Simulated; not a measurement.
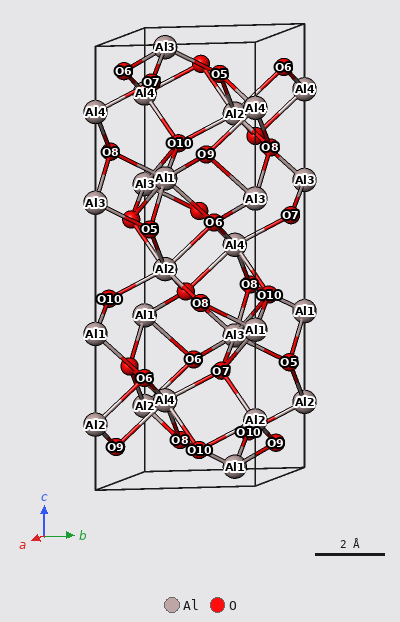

Figure 1. The structure (ball-and-stick view of the cell 3 times as large as that of the calculation, set on its symmetry axes, seen slightly off an axis; atoms are numbered from 1 in the order of the input).

## Al2O3: field-gradient calculation

- system: Al2O3 (R-3c, 10 atoms in the cell)
- method: DFT, PBE, plane-wave PAW, default files, scalar-relativistic, PAW set soft_1, no spin polarisation

The structure derives from an entry of the Crystallography Open Database. Figures and captions count atoms from 1; the log counts them from 0 in places.

### Input file
```yaml
crystal:
  lattice:
    - [2.38025, 1.3742379782, 4.3318666667]
    - [-2.38025, 1.3742379782, 4.3318666667]
    - [0.0, -2.7484759565, 4.3318666667]
  atoms:
    - { symbol: Al, position: [0.35216, 0.35216, 0.35216] }
    - { symbol: Al, position: [0.14784, 0.14784, 0.14784] }
    - { symbol: Al, position: [0.64784, 0.64784, 0.64784] }
    - { symbol: Al, position: [0.85216, 0.85216, 0.85216] }
    - { symbol: O, position: [0.55668, 0.94332, 0.25] }
    - { symbol: O, position: [0.25, 0.55668, 0.94332] }
    - { symbol: O, position: [0.94332, 0.25, 0.55668] }
    - { symbol: O, position: [0.44332, 0.05668, 0.75] }
    - { symbol: O, position: [0.75, 0.44332, 0.05668] }
    - { symbol: O, position: [0.05668, 0.75, 0.44332] }
kpoints:
  mp_grid: { grid: [7, 7, 7] }
scf:
  occupations: { method: fermi_dirac, width: 0.01 }
hamiltonian:
  xc: pbe
  pseudopotentials: { kind: paw, paw: { folder: soft_1 } }
output:
  forces: true
  stress: true
  populations: true
  efg:
    quadrupole_moments_barn: { Al: 0.1466, O: -0.02558 }
    contact_densities: true
  write_density: true
  write_potential: true
  elf: true
  volumetric_format: npy
```

Machine: 2 threads of Arm Neoverse N1, 54 GiB of memory available, shared host.

Run as:
```bash
dft run input.yaml --threads 2 --pin off --max-ram 4096MiB --backend cpu --events-out ev --progress --plain --runs-dir out
```

### Output
```
Engine: dft, aarch64-unknown-linux-gnu
Pseudopotentials: kind: paw
Pseudopotential: Al, paw, valence charge 3, recommended cutoff 420 eV (normal), [file]
Pseudopotential: O, paw, valence charge 6, recommended cutoff 420 eV (normal), [file]
Functional definition: PBE
  parameter kappa = 0.804
  parameter beta = 0.06672455060314922
  exchange = pbe_x(kappa = kappa, mu = beta*pi^2/3)
  correlation = pbe_c(beta = beta)
Crystal: 10 atoms, lattice volume = 85.018 Å³
Basis set: ecut = 420 eV, 1653 PW (Γ), exchange–correlation on 72×72×72 points (8 copies of the dense FFT grid, shifted against one another)
Bands: 34, of which v1, the nominal top of the filled ones, is band 24 counted from 1 (23 counted from 0)
Symmetry: 12 space group operations
Space group: R-3c (ITA 167), of the structure as read, at distance tolerance 4.4e-5 Å
k-points: 44 of 343
Non-local potential: Al, projectors of the file, l = 0: 2, l = 1: 2, l = 2: 1
Non-local potential: O, projectors of the file, l = 0: 2, l = 1: 2, l = 2: 1
PAW form: soft (Blöchl's): semilocal exchange-correlation on the pseudo side does not see the compensation charge
PAW one-centre angular grid: Al, 110 points (default); XC on 64 Gauss nodes
PAW one-centre angular grid: O, 110 points (default); XC on 64 Gauss nodes
Initial density: superposition of atomic densities (chi_scale 0.1, normalization cell, long waves kept (reshape's long-wave potential 0.00 eV rms))
Initial wavefunctions: pseudopotential atomic-orbital guess
Functional: x = pbe(κ = 0.804, μ = 0.2195149727645171), c = pbe(β = 0.06672455060314922)
SCF iter   1: F=—  HF=-5573.283561 eV  |F-HF|=—  |Δ(HF+E_count)|=         —  Δρ=1.32e-1  dr2=1.37e1  ethr=3.10e-3  ⟨swp⟩=6.9  Hψ=7262  notcnv=0  defer=6
preconditioner: auto → Resta (q_TF=auto, 2.480 Å⁻¹)  ε∞=3.3  [insulator: Δε(μ)=7.217 eV  Ē_g=18.499 eV  σ=0.010 eV  W_gap=1.00  n_scr=20 (ndim 8)  ℏωp=27.9 eV  f_vac=0.000  D(μ)=0.00/eV (n_scr^D=0)  ε∞_Penn≈3.3]
SCF iter   2: F=—  HF=-5569.695539 eV  |F-HF|=—  |Δ(HF+E_count)|=    3.59e0  Δρ=4.29e-2  dr2=7.72e-1  ethr=3.10e-3  ⟨swp⟩=3.0  Hψ=3383  notcnv=0  defer=170
SCF iter   3: F=—  HF=-5569.601012 eV  |F-HF|=—  |Δ(HF+E_count)|=   9.45e-2  Δρ=2.21e-2  dr2=2.32e-1  ethr=1.61e-3  ⟨swp⟩=1.7  Hψ=1419  notcnv=0  defer=170
SCF iter   4: F=—  HF=-5569.599249 eV  |F-HF|=—  |Δ(HF+E_count)|=   1.76e-3  Δρ=1.47e-3  dr2=9.55e-4  ethr=4.84e-4  ⟨swp⟩=3.0  Hψ=2646  notcnv=0  defer=170
SCF iter   5: F=—  HF=-5569.600713 eV  |F-HF|=—  |Δ(HF+E_count)|=   1.46e-3  Δρ=1.99e-4  dr2=4.01e-5  ethr=1.99e-6  ⟨swp⟩=2.5  Hψ=2573  notcnv=0  defer=170
SCF iter   6: F=—  HF=-5569.600762 eV  |F-HF|=—  |Δ(HF+E_count)|=   4.92e-5  Δρ=4.93e-5  dr2=2.29e-6  ethr=8.36e-8  ⟨swp⟩=2.0  Hψ=2767  notcnv=0  defer=170
SCF iter   7: F=-5569.600764 eV  HF=-5569.600764 eV  |F-HF|=1.83e-8  |Δ(HF+E_count)|=   2.23e-6  Δρ=5.61e-6  dr2=1.83e-8  ethr=2.08e-10  ⟨swp⟩=14.5  Hψ=12025  notcnv=0
SCF 1 converged in 7 iterations: F = -5569.600764 eV  dr2 = 1.83e-8
  greatest PAW one-centre occupation: 0.858 electrons in one spin orbital (limit 2), on the O atom at site 9 (counted from 0), in its partial waves of l = 0
SCF converged after 7 iterations
Free energy (F): -5569.600764 eV
Harris-Foulkes:  -5569.600764 eV  (|F-HF|=1.83e-8)
Internal energy: -5569.600764 eV  (E = F + TS)
E sigma→0 (E₀):  -5569.600764 eV
Fermi energy:    10.821811 eV
--- Per-component energies (eV) ---
  E_band       = 65.100597
  E_kinetic    = 1142.614628
  E_local      = -1962.102769  (includes V_loc(G=0)·N_el)
  E_nonlocal   = 351.497637
  E_hartree    = 747.024156
  E_xc         = -592.510827
  E_vxc        = -681.456314  (∫ρ·V_xc dr)
  E_paw        = -2858.397768  (= ΣΔE_a)
  E_vpaw       = -279.504778  (= ΣTr[D̂ρ^β])
  E_aug_tail   = 0.004748  (compensation charges beyond the density's cutoff)
  E_ewald      = -2397.730569
  E_smearing   = -0.000000  (= −TS)
  E_closure    = -0.000000  (closes the sum)
  Σ components = -5569.600764   (vs F -5569.600764, Δ=0.00e0)
--- Forces (eV/Å), atoms counted from 1 ---
  atom   1  Al    -0.00000000     0.00000000    -0.03519494
  atom   2  Al    -0.00000000    -0.00000000     0.03519494
  atom   3  Al     0.00000000    -0.00000000     0.03519494
  atom   4  Al     0.00000000     0.00000000    -0.03519494
  atom   5  O     -0.02872512     0.00000000     0.00000000
  atom   6  O      0.01436256    -0.02487668    -0.00000000
  atom   7  O      0.01436256     0.02487668     0.00000000
  atom   8  O      0.02872512     0.00000000    -0.00000000
  atom   9  O     -0.01436256     0.02487668     0.00000000
  atom  10  O     -0.01436256    -0.02487668    -0.00000000
  max |Σ_I F_I| component: 1.21e-17 eV/Å
--- Stress (GPa, compression-positive) ---
        7.422981       0.000000      -0.000000
        0.000000       7.422981       0.000000
        0.000000       0.000000       6.813419
  P = ⅓ Tr σ = 7.2198 GPa (72.198 kbar)
--- PAW observables at the nuclei: V_zz in 10²¹ V/m², potentials from the cell's mean, atoms counted from 1 ---
  atom   1  Al V_zz =    +0.571515   η = 0.0000   by run symmetry: allowed   C_q = +2.0259 MHz
            electrostatic potential = -1231.537458 V   contact ρ = 10123.365405 e/Å³
  atom   2  Al V_zz =    +0.571515   η = 0.0000   by run symmetry: allowed   C_q = +2.0259 MHz
            electrostatic potential = -1231.537458 V   contact ρ = 10123.365405 e/Å³
  atom   3  Al V_zz =    +0.571515   η = 0.0000   by run symmetry: allowed   C_q = +2.0259 MHz
            electrostatic potential = -1231.537458 V   contact ρ = 10123.365405 e/Å³
  atom   4  Al V_zz =    +0.571515   η = 0.0000   by run symmetry: allowed   C_q = +2.0259 MHz
            electrostatic potential = -1231.537458 V   contact ρ = 10123.365405 e/Å³
  atom   5  O  V_zz =    -3.895586   η = 0.5069   by run symmetry: allowed   C_q = +2.4095 MHz
            electrostatic potential = -625.501107 V   contact ρ = 2158.096683 e/Å³
  atom   6  O  V_zz =    -3.895586   η = 0.5069   by run symmetry: allowed   C_q = +2.4095 MHz
            electrostatic potential = -625.501107 V   contact ρ = 2158.096683 e/Å³
  atom   7  O  V_zz =    -3.895586   η = 0.5069   by run symmetry: allowed   C_q = +2.4095 MHz
            electrostatic potential = -625.501107 V   contact ρ = 2158.096683 e/Å³
  atom   8  O  V_zz =    -3.895586   η = 0.5069   by run symmetry: allowed   C_q = +2.4095 MHz
            electrostatic potential = -625.501107 V   contact ρ = 2158.096683 e/Å³
  atom   9  O  V_zz =    -3.895586   η = 0.5069   by run symmetry: allowed   C_q = +2.4095 MHz
            electrostatic potential = -625.501107 V   contact ρ = 2158.096683 e/Å³
  atom  10  O  V_zz =    -3.895586   η = 0.5069   by run symmetry: allowed   C_q = +2.4095 MHz
            electrostatic potential = -625.501107 V   contact ρ = 2158.096683 e/Å³
--- Band table (eV; the first three rows and the last of 44) ---
  k-point 0: bands = ["-11.5040", "-9.1829", "-8.9065", "-8.9065", "-8.5976", "-8.5976", "0.8135", "1.8139", "2.1729", "2.1729", "3.2985", "3.3868", "3.3868", "4.3931", "4.7537", "6.2804", "6.2804", "6.4113", "6.4113", "7.2136", "7.2136", "7.6662", "7.6662", "7.7107", "13.9300", "16.8793", "18.4753", "19.2575", "19.2575", "19.4254", "20.1047", "20.1047", "20.1481", "21.2646"]
  k-point 1: bands = ["-11.3987", "-9.2257", "-8.9788", "-8.9288", "-8.6481", "-8.6034", "0.9293", "1.5868", "2.0366", "2.6804", "2.7972", "3.3174", "4.1232", "4.8190", "4.9775", "5.8882", "6.2274", "6.3161", "6.4898", "6.9631", "7.0577", "7.4049", "7.6402", "7.6728", "14.4067", "17.2609", "18.1175", "19.0395", "19.0574", "19.2874", "20.1048", "20.3024", "20.6147", "20.7981"]
  k-point 2: bands = ["-11.0949", "-9.5488", "-8.9680", "-8.9608", "-8.7646", "-8.6442", "1.1206", "1.6841", "1.7118", "2.6254", "3.2400", "3.6894", "4.9005", "5.0254", "5.4778", "5.6732", "5.8266", "6.0095", "6.3323", "6.3380", "6.9175", "7.2211", "7.5215", "7.5664", "15.4760", "17.6714", "18.0065", "18.3863", "18.5555", "19.1120", "20.1200", "20.2948", "20.5555", "21.1101"]
  k-point 43: bands = ["-10.5170", "-10.3576", "-9.0349", "-8.9411", "-8.6726", "-8.6329", "1.9820", "2.0873", "2.9492", "2.9605", "3.3698", "3.7635", "3.9091", "4.0863", "5.0920", "5.3102", "5.3818", "5.8503", "6.0595", "6.2180", "7.1050", "7.1069", "7.2386", "7.2918", "16.5815", "16.8057", "18.6542", "18.8198", "19.7551", "19.7689", "19.9839", "20.2567", "20.6939", "20.8654"]
--- Löwdin populations: 10 sites ---
  site symbol       q [e]
     0     Al      1.7176
     1     Al      1.7176
     2     Al      1.7176
     3     Al      1.7176
     4      O      6.7937
     5      O      6.7937
     6      O      6.7937
     7      O      6.7937
     8      O      6.7937
     9      O      6.7937
  spilling = 0.007648 (of n_electrons = 48.000000)
```

### File rho_z.tsv
```
# z_ang	rho[e/angstrom^3]
# format = dft-planar-average/11
# lattice	2.380250000	1.374237978	4.331866667
# lattice	-2.380250000	1.374237978	4.331866667
# lattice	0.000000000	-2.748475956	4.331866667
# sites	10
# site	13	0.000000000	-0.000000000	4.576530496
# site	13	0.000000000	-0.000000000	1.921269504
# site	13	0.000000000	-0.000000000	8.419069504
# site	13	0.000000000	-0.000000000	11.074330496
# site	8	-0.920299860	1.374237978	7.580766667
# site	8	-0.729975070	-1.484122047	7.580766667
# site	8	1.650274930	0.109884069	7.580766667
# site	8	0.920299860	-1.374237978	5.414833333
# site	8	0.729975070	1.484122047	5.414833333
# site	8	-1.650274930	-0.109884069	5.414833333
0.000000	6.660882e-1
0.142506	6.561151e-1
0.285012	6.288068e-1
0.427519	5.908863e-1
0.570025	5.516051e-1
0.712531	5.213505e-1
0.855037	5.077241e-1
0.997543	5.101768e-1
1.140050	5.194585e-1
1.282556	5.242200e-1
1.425062	5.194585e-1
1.567568	5.101768e-1
1.710074	5.077241e-1
1.852581	5.213505e-1
1.995087	5.516051e-1
2.137593	5.908863e-1
2.280099	6.288068e-1
2.422605	6.561151e-1
2.565112	6.660882e-1
2.707618	6.561151e-1
2.850124	6.288068e-1
2.992630	5.908863e-1
3.135136	5.516051e-1
3.277643	5.213505e-1
3.420149	5.077241e-1
3.562655	5.101768e-1
3.705161	5.194585e-1
3.847667	5.242200e-1
3.990174	5.194585e-1
4.132680	5.101768e-1
4.275186	5.077241e-1
4.417692	5.213505e-1
4.560198	5.516051e-1
4.702704	5.908863e-1
4.845211	6.288068e-1
4.987717	6.561151e-1
```

### File v_z.tsv
```
# z_ang	v_es[eV]	v_tot[eV]
# format = dft-planar-average/11
# xc	pbe
# density_cutoff_ev	1680
# datasets	Al=:simpson_from_first_knot:soft	O=:simpson_from_first_knot:soft
# lattice	2.380250000	1.374237978	4.331866667
# lattice	-2.380250000	1.374237978	4.331866667
# lattice	0.000000000	-2.748475956	4.331866667
# sites	10
# site	13	0.000000000	-0.000000000	4.576530496
# site	13	0.000000000	-0.000000000	1.921269504
# site	13	0.000000000	-0.000000000	8.419069504
# site	13	0.000000000	-0.000000000	11.074330496
# site	8	-0.920299860	1.374237978	7.580766667
# site	8	-0.729975070	-1.484122047	7.580766667
# site	8	1.650274930	0.109884069	7.580766667
# site	8	0.920299860	-1.374237978	5.414833333
# site	8	0.729975070	1.484122047	5.414833333
# site	8	-1.650274930	-0.109884069	5.414833333
0.000000	3.160748e0	-8.263080e0
0.142506	3.369577e0	-8.086367e0
0.285012	3.968084e0	-7.549524e0
0.427519	4.671121e0	-6.880472e0
0.570025	5.098954e0	-6.436977e0
0.712531	5.091476e0	-6.383054e0
0.855037	4.845803e0	-6.540619e0
0.997543	4.656122e0	-6.661403e0
1.140050	4.592641e0	-6.706503e0
1.282556	4.596267e0	-6.706593e0
1.425062	4.592641e0	-6.706503e0
1.567568	4.656122e0	-6.661403e0
1.710074	4.845803e0	-6.540619e0
1.852581	5.091476e0	-6.383054e0
1.995087	5.098954e0	-6.436977e0
2.137593	4.671121e0	-6.880472e0
2.280099	3.968084e0	-7.549524e0
2.422605	3.369577e0	-8.086367e0
2.565112	3.160748e0	-8.263080e0
2.707618	3.369577e0	-8.086367e0
2.850124	3.968084e0	-7.549524e0
2.992630	4.671121e0	-6.880472e0
3.135136	5.098954e0	-6.436977e0
3.277643	5.091476e0	-6.383054e0
3.420149	4.845803e0	-6.540619e0
3.562655	4.656122e0	-6.661403e0
3.705161	4.592641e0	-6.706503e0
3.847667	4.596267e0	-6.706593e0
3.990174	4.592641e0	-6.706503e0
4.132680	4.656122e0	-6.661403e0
4.275186	4.845803e0	-6.540619e0
4.417692	5.091476e0	-6.383054e0
4.560198	5.098954e0	-6.436977e0
4.702704	4.671121e0	-6.880472e0
4.845211	3.968084e0	-7.549524e0
4.987717	3.369577e0	-8.086367e0
```

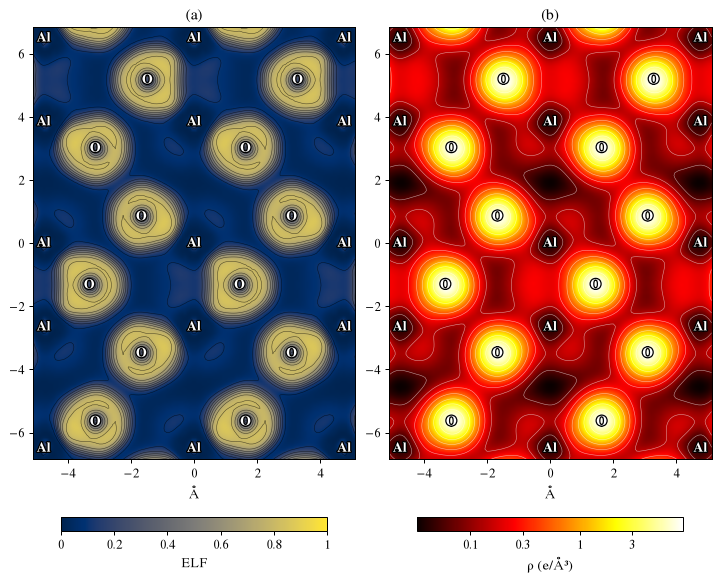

Figure 2. (a) ELF; (b) valence charge density (pseudo) on the (100) plane of the conventional cell. The section cuts through Al and O sites. Al–O (1.85 Å): the density is about 0.65 e/Å³ at the midpoint; the ELF is about 0.80 at the midpoint. Al–O (1.97 Å): the density is about 0.51 e/Å³ at the midpoint; the ELF is about 0.75 at the midpoint. Away from the nuclei the density in this plane falls to 0.03 e/Å³ at its lowest. Core electrons are frozen (PAW), so the fields are smoothed inside the atomic spheres.

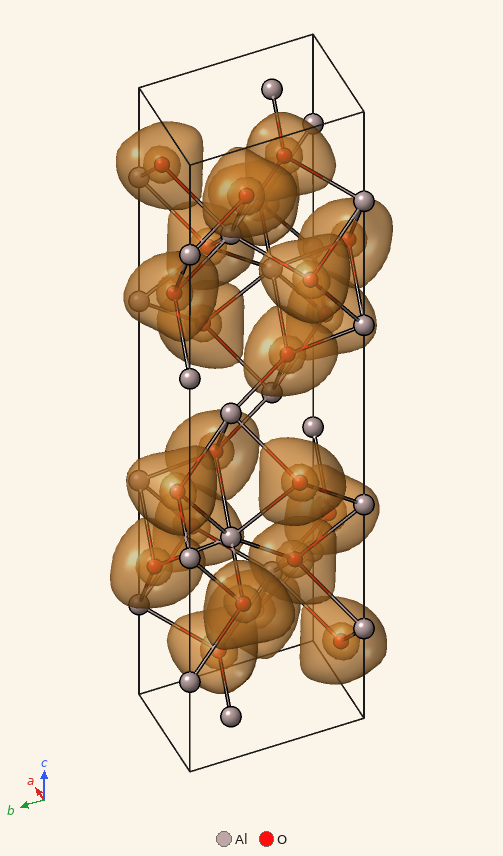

Figure 3. Isosurface of the electron localisation function at 0.7 (orange), seen at an oblique angle. Only the valence region is drawn (cores and ρ < 0.01 e/Å³ removed). Sticks mark near contacts. The outline is the cell set on symmetry axes. Values along the shortest contacts: Al–O (1.85 Å): the ELF is about 0.80 at the midpoint. Al–O (1.97 Å): the ELF is about 0.75 at the midpoint.

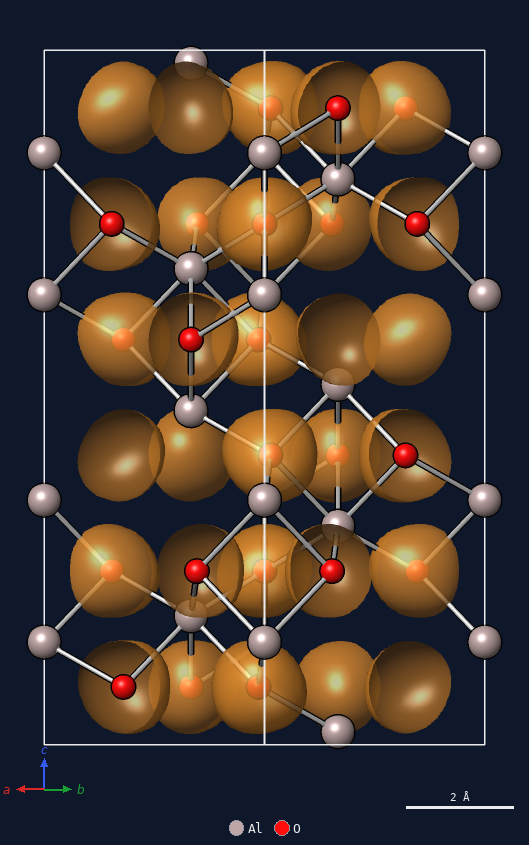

Figure 4. Isosurface of the valence charge density (pseudo) at 0.6 e/Å³ (orange), seen along [110]. Sticks mark near contacts. The outline is the cell set on symmetry axes. At this value the density breaks into separate islands; it holds about 70 % of the electrons treated as valence. It is pinched off along the Al–O (1.85 Å) and Al–O (1.97 Å) contacts. On the grid the lowest density along these lines, outside the cores, is 0.52 e/Å³ (Al–O, 1.85 Å) and 0.41 e/Å³ (Al–O, 1.97 Å).

### Key numbers

```csv
quantity,value
outcome,converged
space group (tolerance 0.01 Å),R-3c (167)
electrons treated,48
free energy,−5569.6008 eV
Fermi energy,10.822 eV
gap on the k-point mesh,6.22 eV
pressure,7.22 GPa
field gradient V_zz (10²¹ V/m²),"Al 0.57, Al 0.57, Al 0.57, Al 0.57, O −3.90, O −3.90, O −3.90, O −3.90 (the first 8 of 10 sites)"
largest force (length of the vector),0.035 eV/Å
wall time,12 s (CPU time 23 s)
peak memory,0.42 GiB
```

### Remarks

The cell is under a pressure of 7.2 GPa at this level, so it is not at its equilibrium volume.
